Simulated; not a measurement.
# KF: Seebeck coefficient of electrons by LDA and PBE

Carobbiite (KF) (space group Fm3̄m, No. 225), with a = 5.344 Å. The same cell, computed in Quantum ESPRESSO with LDA and PBE; rigid bands, constant relaxation time.

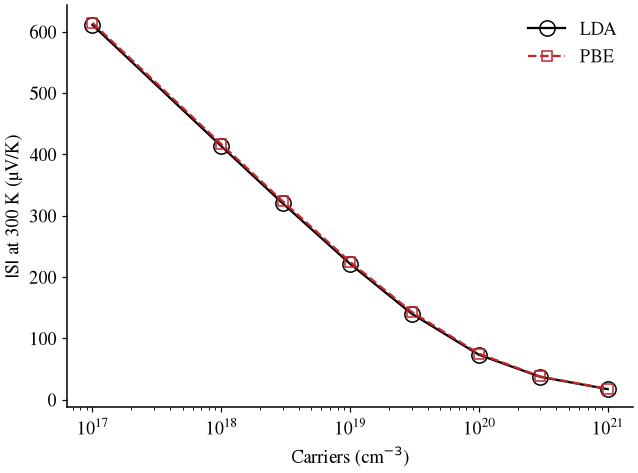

| functional | gap (eV) | |S| at 10²⁰ cm⁻³ (µV/K) |
| --- | --- | --- |
| LDA | 5.82 | 73 |
| PBE | 6.20 | 75 |

The gap ranges from 5.82 to 6.20 eV, but |S| of electrons at 10²⁰ cm⁻³ differs by only 2 µV/K: with one kind of carrier S depends on the shape of its own band edge, not on the gap. A crystal with so wide a gap can hardly be doped like this; the curves show what its bands alone would give.

Measured cost of this study's runs, whether or not they are used above (Quantum ESPRESSO's pw.x, KF, 2 atoms, cutoff 84 Ry), all on 8 MPI ranks of Intel Xeon Platinum 8259CL at 2.50GHz (Skylake/Cascade Lake), shared host:

| run | level | k-mesh | dense mesh | wall time |
| --- | --- | --- | --- | --- |
| SCF | LDA | 8×8×8 | – | 4.7 s |
| states at fixed density | LDA | 18×18×18 | 18×18×18 | 19 s |
| bands at fixed density | LDA | – | – | 19 s |
| SCF | PBE | 8×8×8 | – | 6.2 s |
| states at fixed density | PBE | 18×18×18 | 18×18×18 | 21 s |
| bands at fixed density | PBE | – | – | 21 s |

Each time is that of one step. Some steps read the files of earlier runs, which need not all be listed here.

[This study's Quantum ESPRESSO runs used version 7.5.]
